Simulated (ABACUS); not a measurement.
Run report: Ir, band-structure run

System: Ir (Fm-3m, 1 atom in the cell).
Method: Kohn-Sham DFT of a periodic cell, BLYP, PseudoDojo NC SR 0.4.1 PBE standard, no spin polarisation (ABACUS 3.10.1).

The structure derives from an entry of the Crystallography Open Database. It belongs to a series of runs on one base structure; here: bands on the converged density.

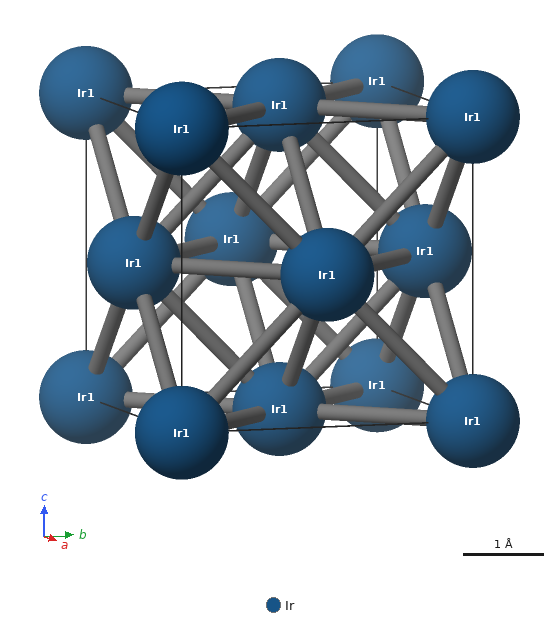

The structure as given in the input (ball-and-stick view of the cell 4 times as large as that of the calculation, set on its symmetry axes, seen slightly off an axis; atoms are numbered from 1 in the order of the input). Near neighbours in the crystal (not all of them lie inside the picture): Ir has 12 Ir at 2.71 Å.

**The input**
```
INPUT_PARAMETERS
suffix              Ir
calculation         nscf
basis_type          lcao
pseudo_dir          ./
orbital_dir         ./
symmetry            -1
dft_functional      GGA_X_B88+GGA_C_LYP
ecutwfc             100.0
pseudo_rcut         7
nspin               1
nbands              19
ks_solver           genelpa
smearing_method     fd
smearing_sigma      0.00367493
scf_thr             1e-07
scf_nmax            100
mixing_type         broyden
mixing_beta         0.7
init_chg            file
out_band            1
```

**File STRU**
```
ATOMIC_SPECIES
Ir 192.2170 Ir.upf

NUMERICAL_ORBITAL
Ir_confined-atom_7au_3s2p2d1f.orb

LATTICE_CONSTANT
5.1193956283

LATTICE_VECTORS
0.0000000000 0.7071067812 0.7071067812
0.7071067812 0.0000000000 0.7071067812
0.7071067812 0.7071067812 0.0000000000

ATOMIC_POSITIONS
Cartesian

Ir
0.0
1
0.0000000000 0.0000000000 0.0000000000 1 1 1
```

**File KPT**
```
K_POINTS
12
Line
0.00000000 0.00000000 0.00000000 10 // G
0.50000000 0.00000000 0.50000000 10 // X
0.50000000 0.25000000 0.75000000 10 // W
0.37500000 0.37500000 0.75000000 10 // K
0.00000000 0.00000000 0.00000000 10 // G
0.50000000 0.50000000 0.50000000 10 // L
0.62500000 0.25000000 0.62500000 10 // U
0.50000000 0.25000000 0.75000000 10 // W
0.50000000 0.50000000 0.50000000 10 // L
0.37500000 0.37500000 0.75000000 1 // K
0.62500000 0.25000000 0.62500000 10 // U
0.50000000 0.00000000 0.50000000 1 // X
```

Run as:
```bash
OMP_NUM_THREADS=1 mpirun -np 4 abacus > log
```

**What the program printed**
```
ABACUS v3.10.1

               Atomic-orbital Based Ab-initio Computation at UStc

 ------------------------------------------------------------------------------------

 READING GENERAL INFORMATION
                           global_out_dir = OUT.Ir/
                           global_in_card = INPUT
                               pseudo_dir = ./
                              orbital_dir = ./
                                    DSIZE = 4
                                    GSIZE = 1

 READING UNITCELL INFORMATION
                                    ntype = 1
                  lattice constant (Bohr) = 5.1194
              lattice constant (Angstrom) = 2.70907

 READING ATOM TYPE 1
                               atom label = Ir
                      L=0, number of zeta = 3
                      L=1, number of zeta = 2
                      L=2, number of zeta = 2
                      L=3, number of zeta = 1
             number of atom for this type = 1

                        TOTAL ATOM NUMBER = 1
CARTESIAN COORDINATES ( UNIT =       5.119395628300 Bohr ).
    atom                   x                   y                   z     mag                  vx                  vy                  vz
tauc_Ir1            0.0000000000        0.0000000000        0.0000000000  0.0000        0.0000000000        0.0000000000        0.0000000000

                          Volume (Bohr^3) = 94.8727
                             Volume (A^3) = 14.0587

 Lattice vectors: (Cartesian coordinate: in unit of a_0)
                   +0           +0.707107           +0.707107
            +0.707107                  +0           +0.707107
            +0.707107           +0.707107                  +0
 Reciprocal vectors: (Cartesian coordinate: in unit of 2 pi/a_0)
            -0.707107           +0.707107           +0.707107
            +0.707107           -0.707107           +0.707107
            +0.707107           +0.707107           -0.707107
 The esolver type has been set to : ksdft_lcao

                PAO radial cut off (Bohr) = 7

 Read in pseudopotential file is Ir.upf
                     pseudopotential type = NC
          exchange-correlation functional = PBE
                 nonlocal core correction = 1
                        valence electrons = 17
                                     lmax = 3
                           number of zeta = 4
                     number of projectors = 8
                           L of projector = 0
                           L of projector = 0
                           L of projector = 1
                           L of projector = 1
                           L of projector = 2
                           L of projector = 2
                           L of projector = 3
                           L of projector = 3
 XC functional updated to : GGA_X_B88+GGA_C_LYP
          exchange-correlation functional = GGA_X_B88+GGA_C_LYP
     initial pseudo atomic orbital number = 10

 SETUP THE ELECTRONS NUMBER
            electron number of element Ir = 17
      total electron number of element Ir = 17
            AUTOSET number of electrons:  = 17
                           occupied bands = 9
                                   NLOCAL = 26
                                   NBANDS = 19
                                   NBANDS = 19
                                   NLOCAL = 26

%%%%%%%%%%%%%%%%%%%%%%%%%%%%%%%%%%%%%%%%%%%%%%%%%%%%%%%%%%%%%%%%%%%%%%%%%%%%%%%%%%%%%%%%%%%%%%%%%%%%%%%%%%
 Warning: the number of valence electrons in pseudopotential > 9 for Ir: [Xe] 4f14 5d7 6s2
 Pseudopotentials with additional electrons can yield (more) accurate outcomes, but may be less efficient.
 If you're confident that your chosen pseudopotential is appropriate, you can safely ignore this warning.
%%%%%%%%%%%%%%%%%%%%%%%%%%%%%%%%%%%%%%%%%%%%%%%%%%%%%%%%%%%%%%%%%%%%%%%%%%%%%%%%%%%%%%%%%%%%%%%%%%%%%%%%%%

 SETUP THE PLANE WAVE BASIS
 energy cutoff for charge/potential (unit:Ry) = 400
            fft grid for charge/potential = [ 36, 36, 36 ]
                        fft grid division = [ 3, 3, 3 ]
        big fft grid for charge/potential = [ 12, 12, 12 ]
                                     nbxx = 432
                                     nrxx = 11664

 SETUP PLANE WAVES FOR CHARGE/POTENTIAL
                    number of plane waves = 12891
                         number of sticks = 733

 PARALLEL PW FOR CHARGE/POTENTIAL
     PROC   COLUMNS(POT)             PW
        1            184           3223
        2            184           3223
        3            183           3222
        4            182           3223
 --------------- sum -------------------
        4            733          12891
                            number of |g| = 178
                                  max |g| = 265.5
                                  min |g| = 1.5

----------- Double Check Mixing Parameters Begin ------------
mixing_type: broyden
mixing_beta: 0.7
mixing_gg0: 1
mixing_gg0_min: 0.1
mixing_ndim: 8
----------- Double Check Mixing Parameters End ------------

 SETUP K-POINTS
                                    nspin = 1
                                   nkstot = 102
K-POINTS DIRECT COORDINATES
 KPOINTS    DIRECT_X    DIRECT_Y    DIRECT_Z  WEIGHT
       1  0.00000000  0.00000000  0.00000000  1.0000
       2  0.05000000  0.00000000  0.05000000  1.0000
       3  0.10000000  0.00000000  0.10000000  1.0000
       4  0.15000000  0.00000000  0.15000000  1.0000
       5  0.20000000  0.00000000  0.20000000  1.0000
       6  0.25000000  0.00000000  0.25000000  1.0000
       7  0.30000000  0.00000000  0.30000000  1.0000
       8  0.35000000  0.00000000  0.35000000  1.0000
       9  0.40000000  0.00000000  0.40000000  1.0000
      10  0.45000000  0.00000000  0.45000000  1.0000
      11  0.50000000  0.00000000  0.50000000  1.0000
      12  0.50000000  0.02500000  0.52500000  1.0000
      13  0.50000000  0.05000000  0.55000000  1.0000
      14  0.50000000  0.07500000  0.57500000  1.0000
      15  0.50000000  0.10000000  0.60000000  1.0000
      16  0.50000000  0.12500000  0.62500000  1.0000
      17  0.50000000  0.15000000  0.65000000  1.0000
      18  0.50000000  0.17500000  0.67500000  1.0000
      19  0.50000000  0.20000000  0.70000000  1.0000
      20  0.50000000  0.22500000  0.72500000  1.0000
      21  0.50000000  0.25000000  0.75000000  1.0000
      22  0.48750000  0.26250000  0.75000000  1.0000
      23  0.47500000  0.27500000  0.75000000  1.0000
      24  0.46250000  0.28750000  0.75000000  1.0000
      25  0.45000000  0.30000000  0.75000000  1.0000
      26  0.43750000  0.31250000  0.75000000  1.0000
      27  0.42500000  0.32500000  0.75000000  1.0000
      28  0.41250000  0.33750000  0.75000000  1.0000
      29  0.40000000  0.35000000  0.75000000  1.0000
      30  0.38750000  0.36250000  0.75000000  1.0000
[... 72 further k points ...]

           k-point number in this process = 102
       minimum distributed K point number = 102

[... K-POINTS CARTESIAN COORDINATES: 102 rows ...]

[... K-POINTS DIRECT COORDINATES: 102 rows ...]

 SETUP PLANE WAVES FOR WAVE FUNCTIONS
     energy cutoff for wavefunc (unit:Ry) = 100
              fft grid for wave functions = [ 36, 36, 36 ]
                    number of plane waves = 2085
                         number of sticks = 211

 PARALLEL PW FOR WAVE FUNCTIONS
     PROC   COLUMNS(POT)             PW
        1             52            520
        2             53            521
        3             53            522
        4             53            522
 --------------- sum -------------------
        4            211           2085

 SET NONLOCAL PSEUDOPOTENTIAL PROJECTORS
 max number of nonlocal projetors among all species is 8

 -------------------------------------------
 NONSELF-CONSISTENT
 -------------------------------------------

 SETUP SEARCHING RADIUS FOR PROGRAM TO SEARCH ADJACENT ATOMS
                  longest orb rcut (Bohr) = 7
   longest nonlocal projector rcut (Bohr) = 2.3
                     search radius (Bohr) = 18.6
              searching radius is (Bohr)) = 18.6
         searching radius unit is (Bohr)) = 5.12
                         PeriodicBoundary = 1
                        Radius(unit:lat0) = 3.63
                                   glayer = [ 6, 6, 6 ]
                             glayer_minus = [ 5, 5, 5 ]

Find the coordinate range of the input atom(unit:lat0).
                                  min_tau = [ -7.07, -7.07, -7.07 ]
                                  max_tau = [ 7.07, 7.07, 7.07 ]
                                BoxNumber = [ 11, 11, 11 ]

 SETUP EXTENDED REAL SPACE GRID FOR GRID INTEGRATION
                          real space grid = [ 36, 36, 36 ]
                 big cell numbers in grid = [ 12, 12, 12 ]
             meshcell numbers in big cell = [ 3, 3, 3 ]
                        extended fft grid = [ 21, 21, 21 ]
                dimension of extened grid = [ 55, 55, 55 ]
                            UnitCellTotal = 125
              Atom number in sub-FFT-grid = 1
    Local orbitals number in sub-FFT-grid = 26
                                ParaV.nnr = 42081
                                 init_chg = file
 try to read charge from file
 Read in the charge density: OUT.Ir//Ir-CHARGE-DENSITY.restart

 LCAO ALGORITHM --------------- ION=   1  ELEC=   1--------------------------------
[... levels at 102 k points of this process ...]

 Density error is 0.00000000000
----------------------------------------------------------
     Energy           Rydberg                 eV
----------------------------------------------------------
 E_KohnSham     -229.8148310682      -3126.7911874347
 E_KS(sigma->0) -229.8141528798      -3126.7819602078
 E_Harris       -229.8148310682      -3126.7911874347
 E_band         -4.9282631687        -67.0524603374
 E_one_elec     -32.6056569851       -443.6227220315
 E_Hartree      29.1948159887        397.2158495078
 E_xc           -43.3860572599       -590.2975924882
 E_Ewald        -183.0165764350      -2490.0682679689
 E_entropy(-TS) -0.0013563769        -0.0184544539
 E_descf        0.0000000000         0.0000000000
 E_exx          0.0000000000         0.0000000000
 E_Fermi        2.0058093415         27.2904361461
----------------------------------------------------------

 charge density convergence is achieved
 final etot is -3126.7911874 eV
 EFERMI = 27.290436146 eV

 STATE ENERGY(eV) AND OCCUPATIONS    NSPIN == 1
 1/102 kpoint (Cartesian) = 0.0000 0.0000 0.0000 (412 pws)
       1       -66.3022      0.0196078
       2       -22.7005      0.0196078
       3       -22.7005      0.0196078
       4       -22.7005      0.0196078
       5        15.6613      0.0196078
       6        22.7438      0.0196078
       7        22.7438      0.0196078
       8        22.7438      0.0196078
       9        25.4316      0.0196078
      10        25.4316      0.0196078
      11        40.5322        0.00000
      12        46.0726        0.00000
      13        46.0726        0.00000
      14        46.0726        0.00000
      15        64.0559        0.00000
      16        64.0559        0.00000
      17        64.0559        0.00000
      18        67.6403        0.00000
      19        67.6403        0.00000

 2/102 kpoint (Cartesian) = 0.0000 0.070711 0.0000 (399 pws)
       1       -66.3000      0.0196078
       2       -22.7206      0.0196078
       3       -22.7080      0.0196078
       4       -22.7080      0.0196078
       5        15.8126      0.0196078
       6        22.6287      0.0196078
       7        22.8273      0.0196078
       8        22.8273      0.0196078
       9        25.3022      0.0196078
      10        25.4755      0.0196078
      11        40.8002        0.00000
      12        45.9400        0.00000
      13        46.1609        0.00000
      14        46.1609        0.00000
      15        61.7985        0.00000
      16        61.7985        0.00000
      17        62.8464        0.00000
      18        67.6018        0.00000
      19        69.3279        0.00000

 3/102 kpoint (Cartesian) = 0.0000 0.14142 0.0000 (396 pws)
       1       -66.2936      0.0196078
       2       -22.7782      0.0196078
       3       -22.7296      0.0196078
       4       -22.7296      0.0196078
       5        16.2544      0.0196078
       6        22.3076      0.0196078
       7        23.0763      0.0196078
       8        23.0763      0.0196078
       9        24.9369      0.0196078
      10        25.6045      0.0196078
      11        41.5747        0.00000
      12        45.5148        0.00000
      13        46.3735        0.00000
      14        46.3735        0.00000
      15        58.6265        0.00000
      16        58.6265        0.00000
      17        59.9948        0.00000
      18        67.4143        0.00000
      19        70.2283        0.00000

 4/102 kpoint (Cartesian) = 0.0000 0.21213 0.0000 (400 pws)
       1       -66.2837      0.0196078
       2       -22.8668      0.0196078
       3       -22.7631      0.0196078
       4       -22.7631      0.0196078
       5        16.9518      0.0196078
       6        21.8422      0.0196078
       7        23.4863      0.0196078
       8        23.4863      0.0196078
       9        24.4117      0.0196078
      10        25.8101      0.0196078
      11        42.7806        0.00000
      12        45.0546        0.00000
      13        46.5032        0.00000
      14        46.5032        0.00000
      15        55.9902        0.00000
      16        55.9902        0.00000
      17        56.5684        0.00000
      18        66.6534        0.00000
      19        67.0484        0.00000

 5/102 kpoint (Cartesian) = 0.0000 0.28284 0.0000 (402 pws)
       1       -66.2711      0.0196078
       2       -22.9763      0.0196078
       3       -22.8052      0.0196078
       4       -22.8052      0.0196078
       5        17.8215      0.0196078
       6        21.3062      0.0196078
       7        23.8859      0.0196078
       8        24.0491      0.0196078
       9        24.0491      0.0196078
      10        26.0782      0.0196078
      11        44.3200        0.00000
      12        44.9217        0.00000
      13        46.1012        0.00000
      14        46.1012        0.00000
      15        53.2497        0.00000
      16        54.5525        0.00000
      17        54.5525        0.00000
      18        63.5077        0.00000
      19        66.6154        0.00000

 6/102 kpoint (Cartesian) = 0.0000 0.35355 0.0000 (403 pws)
       1       -66.2572      0.0196078
       2       -23.0950      0.0196078
       3       -22.8516      0.0196078
       4       -22.8516      0.0196078
       5        18.6683      0.0196078
       6        20.7653      0.0196078
       7        23.6119      0.0196078
       8        24.7495      0.0196078
       9        24.7495      0.0196078
      10        26.3887      0.0196078
      11        44.8561        0.00000
      12        44.8561        0.00000
      13        44.9873        0.00000
      14        46.0844        0.00000
      15        50.2996        0.00000
      16        54.7366        0.00000
      17        54.7366        0.00000
      18        60.8539        0.00000
      19        66.2415        0.00000

[... levels at 96 further k points ...]

 --------------------------------------------
 !FINAL_ETOT_IS -3126.791187434729 eV
 --------------------------------------------

 Output bands in file: OUT.Ir/BANDS_1.dat
```

**Standard output**
```
ABACUS v3.10.1

               Atomic-orbital Based Ab-initio Computation at UStc

 dft_functional readin is: GGA_X_B88+GGA_C_LYP
 dft_functional in pseudopot file is: PBE
 Please make sure this is what you need

%%%%%%%%%%%%%%%%%%%%%%%%%%%%%%%%%%%%%%%%%%%%%%%%%%%%%%%%%%%%%%%%%%%%%%%%%%%%%%%%%%%%%%%%%%%%%%%%%%%%%%%%%
 Warning: the number of valence electrons in pseudopotential > 9 for Ir: [Xe] 4f14 5d7 6s2
 Pseudopotentials with additional electrons can yield (more) accurate outcomes, but may be less efficient.
 If you're confident that your chosen pseudopotential is appropriate, you can safely ignore this warning.
%%%%%%%%%%%%%%%%%%%%%%%%%%%%%%%%%%%%%%%%%%%%%%%%%%%%%%%%%%%%%%%%%%%%%%%%%%%%%%%%%%%%%%%%%%%%%%%%%%%%%%%%%

 UNIFORM GRID DIM        : 36 * 36 * 36
 UNIFORM GRID DIM(BIG)   : 12 * 12 * 12
func,idGGA_X_B88 106
func,idGGA_C_LYP 131
 ---------------------------------------------------------
 ---------------------------------------------------------
 SPIN    KPOINTS         PROCESSORS  THREADS     NBASE
 1       102             4           4           26
 ---------------------------------------------------------
 Use Systematically Improvable Atomic bases
 ---------------------------------------------------------
 ELEMENT ORBITALS        NBASE       NATOM       XC
 Ir      3s2p2d1f-7au    26          1
 ---------------------------------------------------------
 Initial plane wave basis and FFT box
 ---------------------------------------------------------
 -------------------------------------------
 NONSELF-CONSISTENT :
 -------------------------------------------
 START CHARGE      : file
 ITER       ETOT/eV          EDIFF/eV         DRHO     TIME/s
 GE1     -3.12679119e+03   0.00000000e+00   0.0000e+00   1.02
```

**Summary**

```tsv
quantity	value
outcome	converged
space group (tolerance 0.01 Å)	Fm-3m (225)
electrons treated	17
Fermi energy of the self-consistent step	26.588 eV
hardware	4 threads of Intel Xeon @ 2.50GHz (Skylake/Cascade Lake), 12 GiB of memory available, shared host
wall time	1.6 s (CPU time 6 s)
peak memory	0.36 GiB
```

**Remarks**

Points of doubt noted for this run: home made orbitals. Spin–orbit coupling is left out, which matters for Ir.
